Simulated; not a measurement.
# Atoms in BaMn₂P₂

BaMn₂P₂, tetragonal, space group I4/mmm (No. 139), with a = 3.713 Å and c = 12.407 Å. The picture shows the structure after relaxing cell and atoms with PBEsol with D3(BJ) dispersion.

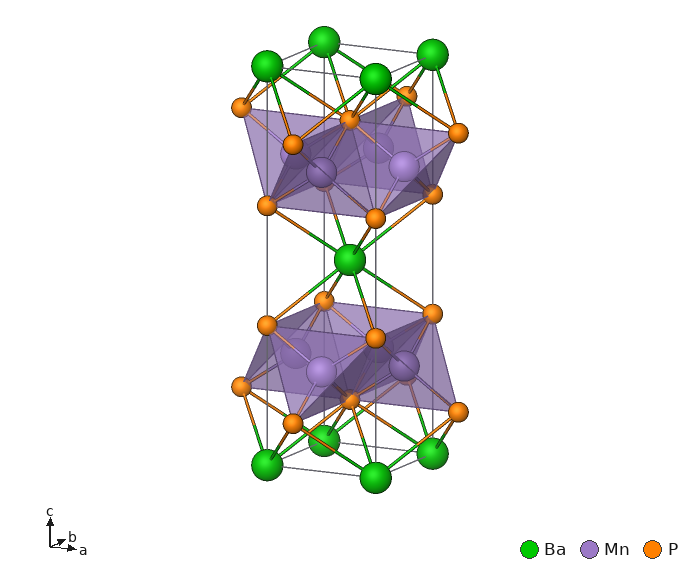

The Mn atoms sit inside the shaded polyhedra. Thin lines mark the conventional cell. Atoms beyond the cell are drawn where they complete the neighbours of those inside.

Around each Ba lie eight P, at the corners of a regular cube, 3.22 Å away. Around each Mn lie four P, at the corners of a tetrahedron, 2.23 Å away. The BaP₈ cubes share faces and edges with one another. The MnP₄ tetrahedra share edges and corners with one another. Each P is bound to four Ba and four Mn. Taken together, the bonds run through the whole crystal in three dimensions.

The conventional cell holds 2 formula units in 171.1 Å³, which makes a density of 6.00 g/cm³.

Measured cost: 11 min on 4 threads of Intel Xeon at 2.50GHz (Skylake/Cascade Lake), shared host (cell relaxation, PBEsol+D3(BJ), spin-polarised, BaMn2P2, 5 atoms, k-mesh 16×16×16, cutoff 420 eV).
